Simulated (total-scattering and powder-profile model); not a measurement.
# Na₂CrO₄: the same powder, randomly packed and textured

Na₂CrO₄ (space group R3̄, No. 148), with a = 15.680 Å and c = 10.600 Å (computed by DFT). The lines were simulated for Cu Kα₁ and Kα₂ radiation, once for crystallites that point in all directions alike and once for a sample with a preferred orientation. Lines that stand closer than their width are drawn as one, and each pattern is scaled to its own strongest.

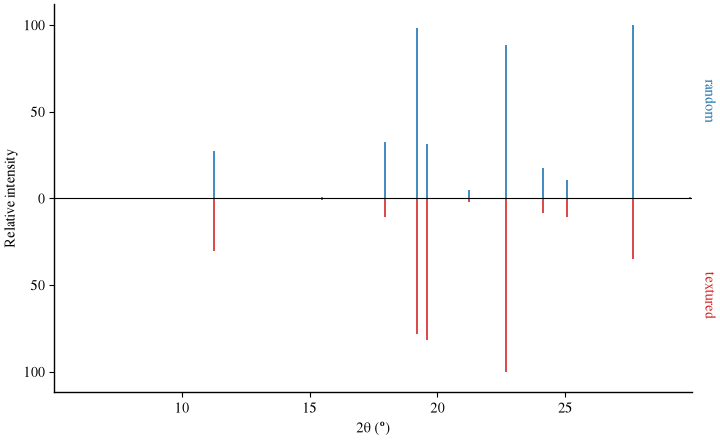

(113) at 27.7° changes most, from 100 % to 35 % of the strongest peak. The texture follows the March–Dollase function with parameter 0.5, under 1: crystallites lie mostly with (010) planes (on hexagonal axes) parallel to the sample's surface, as plates do, and reflections of planes near to them gain. All lines stay in place. Only the intensities mislead, for instance when they are used to find atomic positions or phase fractions. The structure is taken as given: this run doesn't tell whether it is the form that the compound takes at room conditions.
